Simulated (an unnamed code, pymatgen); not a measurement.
# Which functional gets the lattice constants of HfRu right?

HfRu, cubic, space group Pm3̄m (No. 221); a = 3.233 Å, as measured (Moscow university chemistry bulletin 27, 96 (1972)). The cell and the atoms were relaxed at zero pressure with six functionals in the unnamed code.

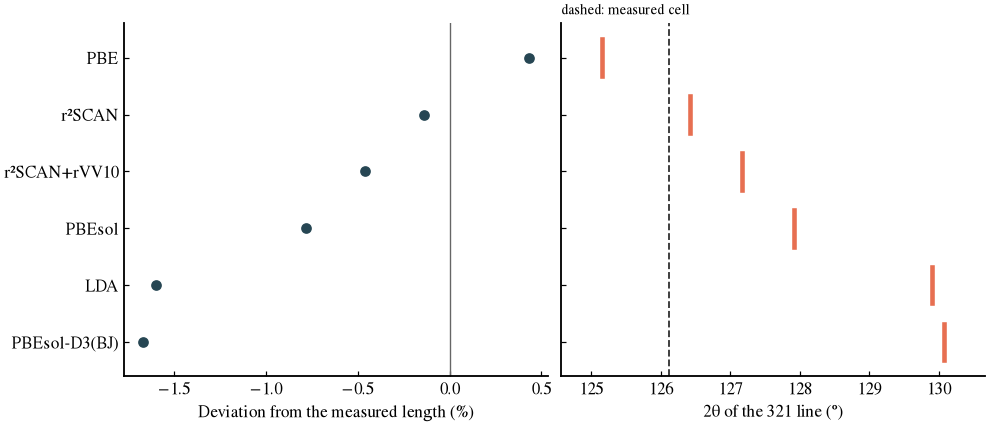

r²SCAN comes closest to the measured volume (−0.4 %); PBEsol-D3(BJ) gives the smallest cell (−4.9 %) and PBE the largest (+1.3 %). LDA, PBEsol and PBE follow in their usual order: LDA binds most strongly, PBE least. The dispersion correction in PBEsol-D3(BJ) makes the cell's volume 2.7 % smaller than with PBEsol alone. In a powder pattern that matters: with Cu Kα₁ radiation (1.5406 Å) the (321) line stands at 126.12° for the measured cell and between 125.16° and 130.08° for the computed ones, a smaller cell giving the larger angle. The computed cells leave out thermal expansion and zero-point motion, which usually make a real cell slightly larger; the temperature of the measurement isn't recorded.

```
   functional  a (Å)  volume (%)
     measured  3.233            
PBEsol-D3(BJ)  3.179        −4.9
          LDA  3.181        −4.7
       PBEsol  3.208        −2.3
 r²SCAN+rVV10  3.218        −1.4
       r²SCAN  3.229        −0.4
          PBE  3.247        +1.3
```

What the underlying runs cost (HfRu), all on 4 threads of Arm Neoverse N1, shared host:

| program | run | level | atoms | k-mesh | cutoff | wall time |
| --- | --- | --- | --- | --- | --- | --- |
| pymatgen | X-ray powder pattern | – | – | – | – | 2.4 s |
| unnamed code | cell relaxation | PBEsol | 2 | 10×10×10 | 420 eV | 7.2 s |
| unnamed code | cell relaxation | PBE | 2 | 10×10×10 | 420 eV | 5.9 s |
| unnamed code | cell relaxation | LDA | 2 | 10×10×10 | 420 eV | 7.5 s |
| unnamed code | cell relaxation | r2SCAN | 2 | 10×10×10 | 500 eV | 10 s |
| unnamed code | cell relaxation | r2SCAN+rVV10 | 2 | 10×10×10 | 500 eV | 16 s |
| unnamed code | cell relaxation | PBEsol-D3(BJ) | 2 | 10×10×10 | 420 eV | 7.7 s |
